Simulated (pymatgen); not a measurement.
# From powder lines to a crystal structure

A compound of magnesium and sulfur in the ratio 1 : 1, with a density of 2.66 g/cm³, gives this powder pattern with X-rays of 1 Å. What is its structure?

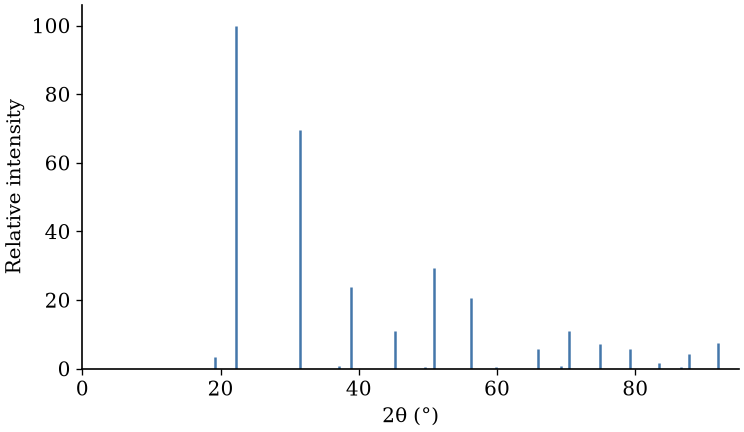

## Solution

1. With X-rays of 1 Å the first seven lines stand at 2θ = 19.16°, 22.16°, 31.54°, 38.89°, 45.21°, 50.90° and 56.17°. Their sin² θ stand to each other as 3, 4, 8, 12, 16, 20 and 24, sums of three squares. Only lines with all indices odd or all even occur, so the lattice is face-centred cubic, with a = 5.203 Å.
2. A formula unit weighs 56.4 g/mol. With the density of 2.66 g/cm³ the cell holds ρa³N_A/M = 4.00 of them, so four.
3. Four magnesium atoms on a face-centred lattice leave two likely places for the four sulfur atoms: halfway along the edges (rock salt) or at a quarter of the cell's diagonals (zinc blende). In rock salt the two kinds scatter in phase for (200) and in opposite phase for (111); in zinc blende it is (200) that they weaken. Counting electrons, (200) should have about 27 times the intensity of (111) in rock salt and 0.02 times in zinc blende. The pattern shows 28.6, so it is rock salt.

MgS has the rock salt structure, space group Fm3̄m, a = 5.203 Å. Each atom has six neighbours of the other kind at a/2 = 2.60 Å. (The pattern is a simulation.)

Cost of the run (pymatgen, X-ray powder pattern, MgS): 2.6 s of wall time on 1 thread of Arm Neoverse N1, shared host.
